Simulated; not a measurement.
# Monolayer ZrSeS as photoemission might map it

A single sheet of ZrSeS, cut from the crystal (space group P3m1), with relaxed atoms (a = 3.750 Å in the plane). On the left, the states along lines of the zone; on the right, cuts at fixed wave vector, each scaled to its own maximum. Taken from an LDA calculation by the program (a plane-wave cutoff of 420 eV and 12 × 12 × 1 k-points). Zero is the highest filled state on the path.

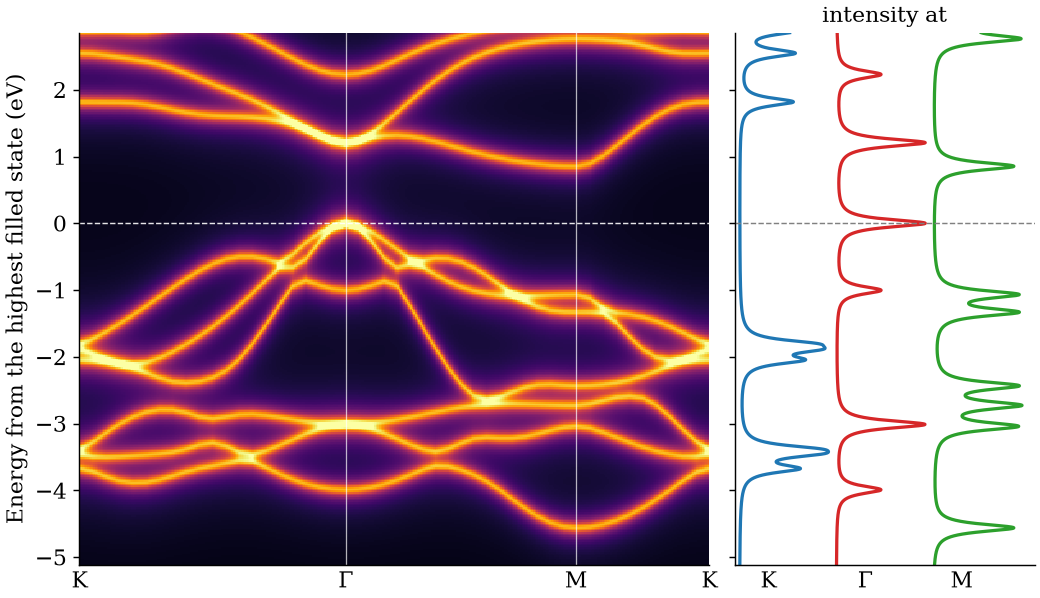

The highest filled state on the path lies at Γ, the lowest empty one at M: an indirect gap of 0.85 eV, with 1.21 eV for the smallest vertical step, at Γ. Read downwards, the filled peaks at M begin at −1.07, −1.33, −2.43 and −2.73 eV.

For this picture levels are drawn 140 meV wide (full width at half height), and joined by number between the computed points, so a crossing can look like a narrow gap; bright means much weight. Kohn–Sham levels stand in for the energies that photoemission would measure, and matrix elements, which fade or hide some bands in a real spectrum, are left out. Photoemission itself sees only the part below zero. Whether ZrSeS takes this crystal structure at room conditions isn't tested here. Gaps from this functional are too small as a rule. Spin–orbit coupling is left out.

Measured cost: 6.3 s on 4 threads of Intel Xeon Platinum 8488C (Sapphire Rapids), shared host (SCF, states at listed k-points, fields at the nuclei and DOS, LDA, ZrSeS, 3 atoms, k-mesh 12×12×1, cutoff 420 eV).
